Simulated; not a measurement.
**Run report: GaN, geometry relaxation**

GaN (Fm-3m, 2 atoms in the cell), computed with DFT PBE, scalar-relativistic, plane waves, PAW, no spin polarisation.

The structure was made by a generator, so it may or may not be a known phase. Figures and captions count atoms from 1; the log counts them from 0 in places.

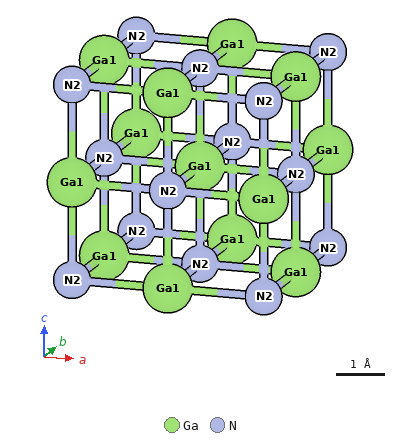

Figure 1. The input geometry (ball-and-stick view of the cell 4 times as large as that of the calculation, set on its symmetry axes, seen slightly off an axis; atoms are numbered from 1 in the order of the input). An atom can appear more than once, as a periodic image.

Input file
```yaml
crystal:
  lattice:
    - [0.0, 2.1334531442, 2.1334531442]
    - [2.1334531442, 0.0, 2.1334531442]
    - [2.1334531442, 2.1334531442, 0.0]
  atoms:
    - { symbol: Ga, position: [0.5, 0.5, 0.5] }
    - { symbol: "N", position: [0.0, 0.0, 0.0] }
basis:
  ecutwfc: 420
kpoints:
  mp_grid: { grid: [14, 14, 14] }
hamiltonian:
  xc: pbe
scf:
  occupations: { method: gaussian, width: 0.02 }
output:
  forces: true
  stress: true
  eigenvalues: true
  write_density: true
  write_potential: true
  elf: true
  volumetric_format: npy
relax:
  adjacent_minimum: "off"
  f_tol: 0.01
  max_steps: 80
  cell: { stress_tol: 0.05 }
```

Run on 1 thread of Intel Xeon @ 2.70GHz, 189 GiB of memory available, shared host.

Run as:
```bash
dft run input.yaml --threads 1 --pin off --max-ram 2560MiB --backend cpu --events-out ev --progress --plain --runs-dir out
```

The program's output
```
Engine: dft, x86_64-unknown-linux-gnu
Pseudopotentials: kind: paw
Pseudopotential: Ga, paw, valence charge 13, recommended cutoff 420 eV (normal), Ga.paw
Pseudopotential: N, paw, valence charge 5, recommended cutoff 420 eV (normal), N.paw
Functional definition: PBE
  parameter kappa = 0.804
  parameter beta = 0.06672455060314922
  exchange = pbe_x(kappa = kappa, mu = beta*pi^2/3)
  correlation = pbe_c(beta = beta)
Crystal: 2 atoms, lattice volume = 19.421 Å³
Basis set: ecut = 420 eV, 339 PW (Γ), exchange–correlation on 48×48×48 points (8 copies of the dense FFT grid, shifted against one another)
Bands: 13, of which v1, the nominal top of the filled ones, is band 9 counted from 1 (8 counted from 0)
Symmetry: 48 space group operations
Space group: Fm-3m (ITA 225), of the structure as read, at distance tolerance 2.7e-5 Å
k-points: 104 of 2744
Non-local potential: Ga, projectors of the file, l = 0: 2, l = 1: 2, l = 2: 3, l = 3: 1
Non-local potential: N, projectors of the file, l = 0: 2, l = 1: 2, l = 2: 1
PAW form: soft (Blöchl's): semilocal exchange-correlation on the pseudo side does not see the compensation charge
PAW one-centre angular grid: Ga, 590 points (default); XC on 64 Gauss nodes
PAW one-centre angular grid: N, 110 points (default); XC on 64 Gauss nodes
Initial density: superposition of atomic densities (neutral atoms: chi_scale 0, normalization atom), corrected by the library's trained network
Initial wavefunctions: pseudopotential atomic-orbital guess
Functional: x = pbe(κ = 0.804, μ = 0.2195149727645171), c = pbe(β = 0.06672455060314922)
SCF iter   1: F=—  HF=-4166.963061 eV  |F-HF|=—  |Δ(HF+E_count)|=         —  Δρ=2.38e-3  dr2=3.78e-4  ethr=1.77e-3  ⟨swp⟩=4.6  Hψ=7020  notcnv=0
preconditioner: auto → none  [insulator: Δε(μ)=0.426 eV  Ē_g=19.112 eV  σ=0.020 eV  W_gap=1.00  n_scr=8 (ndim 8)  ℏωp=35.7 eV  f_vac=0.000  D(μ)=0.00/eV (n_scr^D=0)  ε∞_Penn≈4.5]
SCF iter   2: F=—  HF=-4166.963067 eV  |F-HF|=—  |Δ(HF+E_count)|=   5.84e-6  Δρ=1.19e-3  dr2=8.48e-5  ethr=2.10e-6  ⟨swp⟩=2.1  Hψ=3022  notcnv=0
SCF iter   3: F=—  HF=-4166.963121 eV  |F-HF|=—  |Δ(HF+E_count)|=   5.46e-5  Δρ=8.80e-5  dr2=6.15e-7  ethr=4.71e-7  ⟨swp⟩=2.1  Hψ=2281  notcnv=0
SCF iter   4: F=—  HF=-4166.963121 eV  |F-HF|=—  |Δ(HF+E_count)|=   4.49e-8  Δρ=2.71e-5  dr2=7.73e-8  ethr=3.42e-9  ⟨swp⟩=2.1  Hψ=2289  notcnv=0
iter 5 did not close the SCF: its close was put off for the readings that it lacked (scf_convergence_deferred on its scf_iter line)
SCF iter   5: F=-4166.963121 eV  HF=-4166.963121 eV  |F-HF|=8.18e-10  |Δ(HF+E_count)|=   5.34e-8  Δρ=8.72e-6  dr2=5.80e-9  ethr=4.29e-10  ⟨swp⟩=2.1  Hψ=2240  notcnv=0
SCF iter   6: F=-4166.963121 eV  HF=-4166.963121 eV  |F-HF|=1.82e-10  |Δ(HF+E_count)|=   2.20e-9  Δρ=1.48e-6  dr2=1.81e-10  ethr=3.22e-11  ⟨swp⟩=4.7  Hψ=6949  notcnv=0
SCF 1 converged in 6 iterations: F = -4166.963121 eV  dr2 = 1.81e-10
  greatest PAW one-centre occupation: 0.997 electrons in one spin orbital (limit 2), on the Ga atom at site 0 (counted from 0), in its partial waves of l = 2
relax step   1: F+E_penalty+E_count = -4166.96312122 eV  Δ(F+E_penalty+E_count) = +0.000e0 eV  max|allowed force component| = 2.268e-29 eV/Å  Δτ_max = 0.0000 Å  P = +0.193 GPa  Ω = 19.421 Å³  (6 SCF iters, dr2 threshold 1.00e-7 eV, accepted)
Crystal: 2 atoms, lattice volume = 19.433 Å³
Initial density: handed on by an earlier stage of this run
Initial wavefunctions: those handed on with the density
iter 1 solved again at ethr=1.51e-8 eV; its pass at ethr=3.10e-3 eV (dr2=2.71e-6 eV) is discarded
SCF iter   1: F=—  HF=-4166.963089 eV  |F-HF|=—  |Δ(HF+E_count)|=         —  Δρ=1.18e-4  dr2=2.67e-6  ethr=1.51e-8  ⟨swp⟩=2.1  Hψ=7768  notcnv=0
preconditioner: auto → none  [insulator: Δε(μ)=0.416 eV  Ē_g=19.115 eV  σ=0.020 eV  W_gap=1.00  n_scr=8 (ndim 8)  ℏωp=35.7 eV  f_vac=0.000  D(μ)=0.00/eV (n_scr^D=0)  ε∞_Penn≈4.5]
SCF iter   2: F=—  HF=-4166.963087 eV  |F-HF|=—  |Δ(HF+E_count)|=   1.04e-6  Δρ=4.44e-5  dr2=4.35e-7  ethr=1.49e-8  ⟨swp⟩=1.7  Hψ=1628  notcnv=0
iter 3 did not close the SCF: its close was put off for the readings that it lacked (scf_convergence_deferred on its scf_iter line)
SCF iter   3: F=-4166.963087 eV  HF=-4166.963087 eV  |F-HF|=2.03e-8  |Δ(HF+E_count)|=   9.68e-8  Δρ=1.12e-5  dr2=9.81e-9  ethr=2.42e-9  ⟨swp⟩=2.4  Hψ=1892  notcnv=0
iter 4 did not close the SCF: its close was put off for the readings that it lacked (scf_convergence_deferred on its scf_iter line)
SCF iter   4: F=-4166.963087 eV  HF=-4166.963087 eV  |F-HF|=3.00e-11  |Δ(HF+E_count)|=   8.01e-9  Δρ=3.33e-6  dr2=9.36e-10  ethr=5.45e-11  ⟨swp⟩=2.1  Hψ=2077  notcnv=0
iter 5 did not close the SCF: its close was put off for the readings that it lacked (scf_convergence_deferred on its scf_iter line)
SCF iter   5: F=-4166.963087 eV  HF=-4166.963087 eV  |F-HF|=1.82e-12  |Δ(HF+E_count)|=  1.68e-10  Δρ=2.40e-7  dr2=4.39e-12  ethr=5.20e-12  ⟨swp⟩=2.3  Hψ=2237  notcnv=0
SCF iter   6: F=-4166.963087 eV  HF=-4166.963087 eV  |F-HF|=9.09e-13  |Δ(HF+E_count)|=  2.73e-12  Δρ=1.71e-8  dr2=1.21e-14  ethr=1.00e-12  ⟨swp⟩=3.9  Hψ=5531  notcnv=0
SCF 2 converged in 6 iterations: F = -4166.963087 eV  dr2 = 1.21e-14
relax step   2: F+E_penalty+E_count = -4166.96308738 eV  Δ(F+E_penalty+E_count) = +3.383e-5 eV  max|allowed force component| = 4.733e-30 eV/Å  Δτ_max = 0.0000 Å  P = +0.068 GPa  Ω = 19.433 Å³  energy of the carried Pulay correction = -4.299e-5 eV  (6 SCF iters, accepted)
Crystal: 2 atoms, lattice volume = 19.439 Å³
iter 1 solved again at ethr=4.53e-9 eV; its pass at ethr=3.10e-3 eV (dr2=8.16e-7 eV) is discarded
SCF iter   1: F=—  HF=-4166.963066 eV  |F-HF|=—  |Δ(HF+E_count)|=         —  Δρ=6.50e-5  dr2=8.05e-7  ethr=4.53e-9  ⟨swp⟩=2.1  Hψ=7767  notcnv=0
preconditioner: auto → none  [insulator: Δε(μ)=0.415 eV  Ē_g=19.113 eV  σ=0.020 eV  W_gap=1.00  n_scr=8 (ndim 8)  ℏωp=35.7 eV  f_vac=0.000  D(μ)=0.00/eV (n_scr^D=0)  ε∞_Penn≈4.5]
SCF iter   2: F=—  HF=-4166.963065 eV  |F-HF|=—  |Δ(HF+E_count)|=   6.04e-7  Δρ=2.44e-5  dr2=1.31e-7  ethr=4.47e-9  ⟨swp⟩=1.7  Hψ=1668  notcnv=0
iter 3 did not close the SCF: its close was put off for the readings that it lacked (scf_convergence_deferred on its scf_iter line)
SCF iter   3: F=-4166.963065 eV  HF=-4166.963065 eV  |F-HF|=6.18e-9  |Δ(HF+E_count)|=   2.96e-8  Δρ=6.16e-6  dr2=2.96e-9  ethr=7.27e-10  ⟨swp⟩=2.4  Hψ=1908  notcnv=0
iter 4 did not close the SCF: its close was put off for the readings that it lacked (scf_convergence_deferred on its scf_iter line)
SCF iter   4: F=-4166.963065 eV  HF=-4166.963065 eV  |F-HF|=7.28e-12  |Δ(HF+E_count)|=   2.46e-9  Δρ=1.83e-6  dr2=2.83e-10  ethr=1.64e-11  ⟨swp⟩=2.1  Hψ=2095  notcnv=0
iter 5 did not close the SCF: its close was put off for the readings that it lacked (scf_convergence_deferred on its scf_iter line)
SCF iter   5: F=-4166.963065 eV  HF=-4166.963065 eV  |F-HF|=2.73e-12  |Δ(HF+E_count)|=  4.82e-11  Δρ=1.31e-7  dr2=1.25e-12  ethr=1.57e-12  ⟨swp⟩=2.2  Hψ=2227  notcnv=0
SCF iter   6: F=-4166.963065 eV  HF=-4166.963065 eV  |F-HF|=9.09e-13  |Δ(HF+E_count)|=  9.09e-13  Δρ=9.34e-9  dr2=3.42e-15  ethr=1.00e-12  ⟨swp⟩=3.4  Hψ=5094  notcnv=0
SCF 3 converged in 6 iterations: F = -4166.963065 eV  dr2 = 3.42e-15
relax step   3: F+E_penalty+E_count = -4166.96306507 eV  Δ(F+E_penalty+E_count) = +2.231e-5 eV  max|allowed force component| = 5.811e-29 eV/Å  Δτ_max = 0.0000 Å  P = +0.000 GPa  Ω = 19.439 Å³  energy of the carried Pulay correction = -6.662e-5 eV  (6 SCF iters, accepted)
Initial wavefunctions: pseudopotential atomic-orbital guess (no wavefunctions were taken with the density)
iter 1 solved again at ethr=7.87e-9 eV; its pass at ethr=3.10e-3 eV (dr2=1.42e-6 eV) is discarded
SCF iter   1: F=—  HF=-4166.963065 eV  |F-HF|=—  |Δ(HF+E_count)|=         —  Δρ=1.19e-7  dr2=1.67e-12  ethr=7.87e-9  ⟨swp⟩=3.0  Hψ=11114  notcnv=0
eigensolver tolerance schedule: the retry pair's looser diagonalisation over-reported the residual by 850370.52 of it (diagonalisation noise at an unbounded share of the residual, at the tolerance the schedule requests for it); recorded, not acted on — ethr = c·dr2/N_el stays at c = 1.0e-1
preconditioner: auto → none  [insulator: Δε(μ)=0.416 eV  Ē_g=19.113 eV  σ=0.020 eV  W_gap=1.00  n_scr=8 (ndim 8)  ℏωp=35.7 eV  f_vac=0.000  D(μ)=0.00/eV (n_scr^D=0)  ε∞_Penn≈4.5]
iter 2 did not close the SCF: its close was put off for the readings that it lacked (scf_convergence_deferred on its scf_iter line)
SCF iter   2: F=-4166.963065 eV  HF=-4166.963065 eV  |F-HF|=9.09e-13  |Δ(HF+E_count)|=   4.16e-7  Δρ=7.77e-8  dr2=7.34e-13  ethr=1.00e-12  ⟨swp⟩=2.3  Hψ=2303  notcnv=0
iter 3 did not close the SCF: its close was put off for the readings that it lacked (scf_convergence_deferred on its scf_iter line)
SCF iter   3: F=-4166.963065 eV  HF=-4166.963065 eV  |F-HF|=0.00e0  |Δ(HF+E_count)|=  9.09e-13  Δρ=4.67e-8  dr2=2.53e-13  ethr=1.00e-12  ⟨swp⟩=1.0  Hψ=1352  notcnv=0
iter 4 did not close the SCF: its close was put off for the readings that it lacked (scf_convergence_deferred on its scf_iter line)
SCF iter   4: F=-4166.963065 eV  HF=-4166.963065 eV  |F-HF|=9.09e-13  |Δ(HF+E_count)|=    0.00e0  Δρ=2.93e-8  dr2=9.80e-14  ethr=1.00e-12  ⟨swp⟩=1.0  Hψ=1352  notcnv=0
iter 5 did not close the SCF: its close was put off for the readings that it lacked (scf_convergence_deferred on its scf_iter line)
SCF iter   5: F=-4166.963065 eV  HF=-4166.963065 eV  |F-HF|=0.00e0  |Δ(HF+E_count)|=  9.09e-13  Δρ=1.36e-8  dr2=2.27e-14  ethr=1.00e-12  ⟨swp⟩=1.0  Hψ=1352  notcnv=0
SCF iter   6: F=-4166.963065 eV  HF=-4166.963065 eV  |F-HF|=0.00e0  |Δ(HF+E_count)|=  9.09e-13  Δρ=9.63e-9  dr2=1.10e-14  ethr=1.00e-12  ⟨swp⟩=2.0  Hψ=4006  notcnv=0
SCF 4 converged in 6 iterations: F = -4166.963065 eV  dr2 = 1.10e-14
relax step   4: F+E_penalty+E_count = -4166.96306507 eV  Δ(F+E_penalty+E_count) = +0.000e0 eV  max|allowed force component| = 3.997e-29 eV/Å  Δτ_max = 0.0000 Å  P = +0.005 GPa  Ω = 19.439 Å³  stress off target by 5.16e-3 GPa  SCF on the basis re-selected at this cell (its energy is not comparable with the rows above)  (6 SCF iters)
```

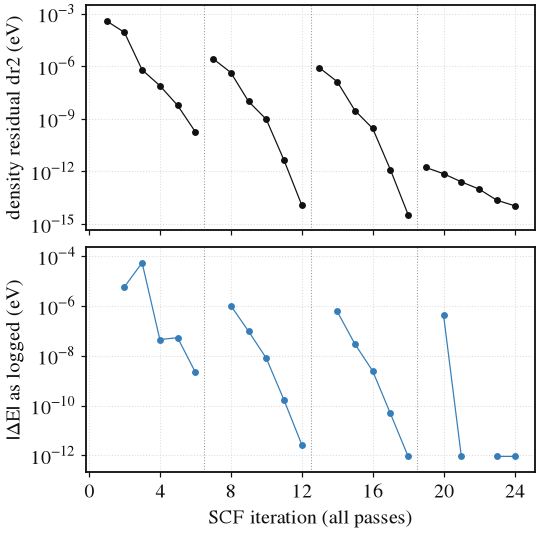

Figure 2. Convergence of the self-consistent field: density residual dr2 and size of the energy change against the SCF iteration. The dotted lines part the SCF passes of the relaxation: geometry steps, rejected trials and re-solves on a re-selected basis. The passes take 6, 6, 6 and 6 iterations.

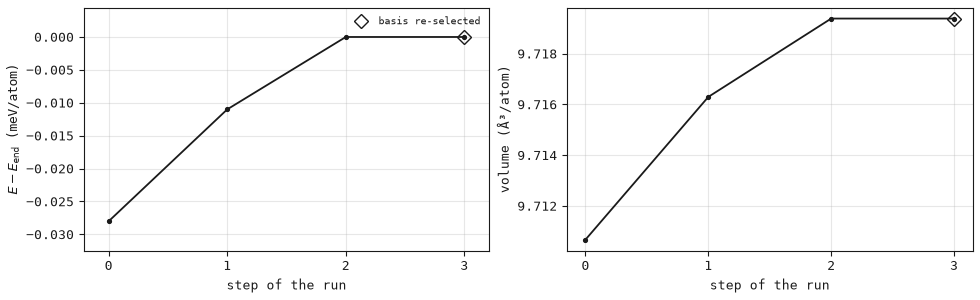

Figure 3. Progress of the relaxation, step by step (the first geometry is step 0 here and step 1 in the log). Over 2 geometry steps the energy rises by next to nothing (0.0 meV per atom). All forces vanish by symmetry, so only the cell relaxes. The pressure goes from 0.19 to 0.01 GPa. The atoms keep their places relative to the cell (all moves are under 0.005 Å). The volume changes by +0.1 %, with a = b = c 4.267 → 4.268 Å (0.0 %). The space group stays Fm-3m (No. 225). A last SCF at the same geometry on a re-selected plane-wave basis shifts the energy by next to nothing (0.0 meV per atom).

```
basis re-selected at this cell: Δ(F+E_penalty+E_count) = +0.000e0 eV, ΔP = +0.005 GPa vs the last step (what re-selecting the basis moved, of the pressure what is left beyond the Pulay correction that the steps carried, after the strain that the cell walked since its last selection, with what the two solves' SCF thresholds leave and, on support functions, any second-order correction that the steps lacked; it is no measure of the basis error at this ecutwfc). This SCF's stress stands 5.16e-3 GPa from its target on what of the cell is left free (relax.cell.stress_tol is 5.00e-2 GPa) and its largest allowed force component is 4.00e-29 eV/Å (relax.f_tol is 1.00e-2 eV/Å): within both
SCF converged after 6 iterations
Free energy (F): -4166.963065 eV
Harris-Foulkes:  -4166.963065 eV  (|F-HF|=0.00e0)
Internal energy: -4166.963065 eV  (E = F + TS)
E sigma→0 (E₀):  -4166.963065 eV
Fermi energy:    12.875870 eV
--- Per-component energies (eV) ---
  E_band       = 39.004393
  E_kinetic    = 246.947709
  E_local      = -1691.323303  (includes V_loc(G=0)·N_el)
  E_nonlocal   = 477.010943
  E_hartree    = 791.811368
  E_xc         = -128.146070
  E_vxc        = -133.513812  (∫ρ·V_xc dr)
  E_paw        = -2123.894628  (= ΣΔE_a)
  E_vpaw       = -443.739714  (= ΣTr[D̂ρ^β])
  E_aug_tail   = -0.000170  (compensation charges beyond the density's cutoff)
  E_ewald      = -1739.368915
  E_smearing   = -0.000000  (= −TS)
  E_closure    = 0.000000  (closes the sum)
  Σ components = -4166.963065   (vs F -4166.963065, Δ=0.00e0)
--- Forces (eV/Å), atoms counted from 1 ---
  atom   1  Ga     0.00000000    -0.00000000    -0.00000000
  atom   2  N     -0.00000000    -0.00000000     0.00000000
  max |Σ_I F_I| component: 7.15e-29 eV/Å
--- Stress (GPa, compression-positive) ---
        0.005155      -0.000000      -0.000000
       -0.000000       0.005155      -0.000000
       -0.000000      -0.000000       0.005155
  P = ⅓ Tr σ = 0.0052 GPa (0.052 kbar)
--- Band table (eV; the first three rows and the last of 104) ---
  k-point 0: bands = ["-4.3420", "-1.3950", "-1.3950", "-1.3950", "-1.3070", "-1.3070", "12.1839", "12.1839", "12.1839", "14.5662", "27.1212", "27.1212", "27.1212"]
  k-point 1: bands = ["-4.2456", "-1.3985", "-1.3896", "-1.3896", "-1.3138", "-1.3138", "11.4708", "12.1930", "12.1930", "15.1732", "25.5022", "26.6864", "26.6864"]
  k-point 2: bands = ["-3.9610", "-1.4078", "-1.3865", "-1.3865", "-1.3203", "-1.3203", "10.1328", "12.2228", "12.2228", "16.1749", "23.7717", "25.5650", "25.5650"]
  k-point 103: bands = ["-2.6858", "-1.4296", "-1.3613", "-1.3381", "-1.1377", "1.3749", "7.0832", "7.9256", "8.1677", "17.2487", "22.3942", "22.6101", "23.1874"]
--- Relaxed structure (3 steps of the walk, 3 accepted, 1 SCFs on fresh bases) ---
  F+E_penalty+E_count = -4166.96306507 eV   max|allowed force component| = 3.997e-29 eV/Å   (the final SCF, on the basis selected at the relaxed cell)
  cell:  # Å, volume = 19.4388 Å³
    - [-2.9776080317233603e-34, 2.134090842334621, 2.134090842334621]
    - [2.134090842334621, -3.120915370148549e-34, 2.134090842334621]
    - [2.134090842334621, 2.134090842334621, -2.388455640419808e-35]
  atoms:
    - { symbol: Ga, position: [0.49999999999999994, 0.49999999999999994, 0.49999999999999994] }
    - { symbol: N, position: [2.1304638611027658e-37, -1.836606776814471e-37, -2.1304638610946147e-37] }
```

Trajectory as extended XYZ (Å, eV, eV/Å), 4 frames, from step=1 to step=4
```
2
Lattice="0.0000 2.1335 2.1335 2.1335 0.0000 2.1335 2.1335 2.1335 0.0000" Properties=species:S:1:pos:R:3:forces:R:3 step=1 energy=-4166.96312 pressure_GPa=0.19
Ga    2.1335    2.1335    2.1335    0.0000   0.0000   0.0000
N     0.0000    0.0000    0.0000    0.0000   0.0000   0.0000
2
Lattice="0.0000 2.1339 2.1339 2.1339 0.0000 2.1339 2.1339 2.1339 0.0000" Properties=species:S:1:pos:R:3:forces:R:3 step=2 energy=-4166.96309 pressure_GPa=0.07
Ga    2.1339    2.1339    2.1339    0.0000   0.0000   0.0000
N     0.0000    0.0000    0.0000    0.0000   0.0000   0.0000
2
Lattice="0.0000 2.1341 2.1341 2.1341 0.0000 2.1341 2.1341 2.1341 0.0000" Properties=species:S:1:pos:R:3:forces:R:3 step=3 energy=-4166.96306 pressure_GPa=0.00
Ga    2.1341    2.1341    2.1341    0.0000   0.0000   0.0000
N     0.0000    0.0000    0.0000    0.0000   0.0000   0.0000
2
Lattice="0.0000 2.1341 2.1341 2.1341 0.0000 2.1341 2.1341 2.1341 0.0000" Properties=species:S:1:pos:R:3:forces:R:3 step=4 energy=-4166.96306 pressure_GPa=0.01
Ga    2.1341    2.1341    2.1341    0.0000   0.0000   0.0000
N     0.0000    0.0000    0.0000    0.0000   0.0000   0.0000
```

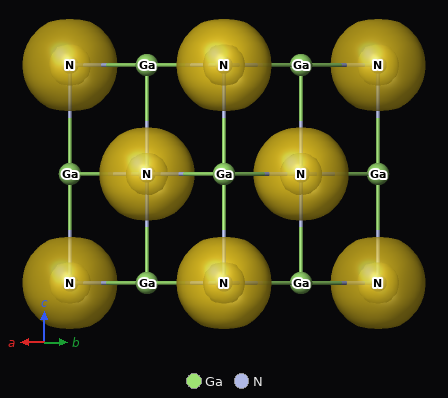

Figure 4. Isosurface of the electron localisation function at 0.65 (yellow), seen along [110]. Only the valence region is drawn (cores and ρ < 0.01 e/Å³ removed). Sticks mark near contacts. The outline is the cell set on symmetry axes. Along the contacts the grid gives the following. Ga–N (2.13 Å): the ELF is about 0.35 at the midpoint. In a PAW calculation such maps are meaningful between the atoms, not at the nuclei.

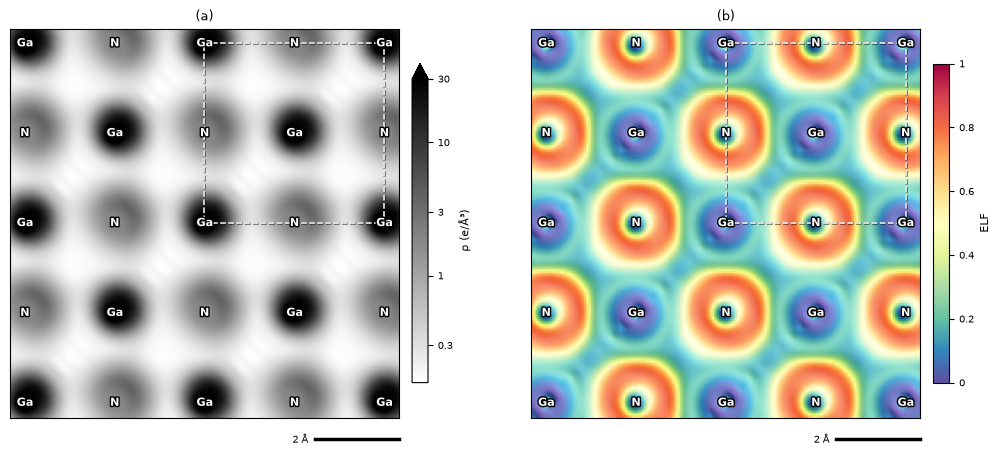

Figure 5. (a) valence electron density; (b) ELF on the (100) plane of the conventional cell. Ga–N (2.13 Å): the density is about 0.5 e/Å³ at the midpoint; the ELF is about 0.35 at the midpoint. Away from the nuclei the density in this plane falls to 0.16 e/Å³ at its lowest.

Summary

| quantity | value |
| --- | --- |
| outcome | converged |
| space group (tolerance 0.01 Å) | Fm-3m (225) |
| electrons treated | 18 |
| free energy | −4166.9631 eV |
| Fermi energy | 12.876 eV |
| gap on the k-point mesh | 0.42 eV |
| pressure | 0.01 GPa |
| final volume | 19.44 Å³ |
| largest force (length of the vector) at the end | under 0.001 eV/Å |
| final cell | a = 3.018 Å, b = 3.018 Å, c = 3.018 Å, α = 60.00°, β = 60.00°, γ = 60.00° |
| wall time | 9.1 s |
| peak memory | 0.35 GiB |
